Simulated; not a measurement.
# A sum rule for GaN

GaN, hexagonal, space group P6₃mc (No. 186), a = 3.180 Å and c = 5.166 Å. The run used PBE, for independent particles, on a mesh of 6 × 6 × 4 k-points, with Gaussian lines of 0.25 eV full width. The field points along the optic axis.

By the Kramers–Kronig relation, ε₂ at all energies fixes ε₁ at zero, which with the ions held still is ε∞.

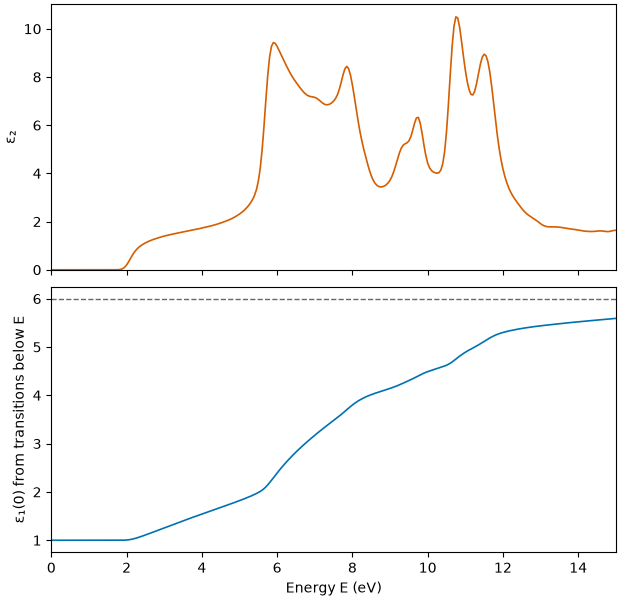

The lower curve adds up the transitions by ε₁(0) = 1 + (2/π) ∫ ε₂(E)/E dE, from zero to the energy on the axis. The dashed line marks where the run's own curve of ε₁ starts, 6.00. Half of what exceeds 1 is reached at 7.5 eV; transitions above 10 eV add 1.51. The integral ends at 5.59; the missing 0.41 belongs to transitions beyond the plot. Weighted with E instead of 1/E, the same integral counts electrons: up to 15 eV it comes to 5.0 electrons for each GaN.

Without local fields ε∞ as a rule comes out larger than with them. The attraction between electron and hole is left out; it would move strength to lower energies. Since PBE tends to underestimate gaps, a measured ε∞ is probably lower.

Values given without a source come from calculations.

Measured cost: 15 s on 4 threads of Arm Neoverse V1, shared host (SCF and optical response, PBE, GaN, 4 atoms, k-mesh 8×8×5, cutoff 420 eV, dense mesh 6×6×4).
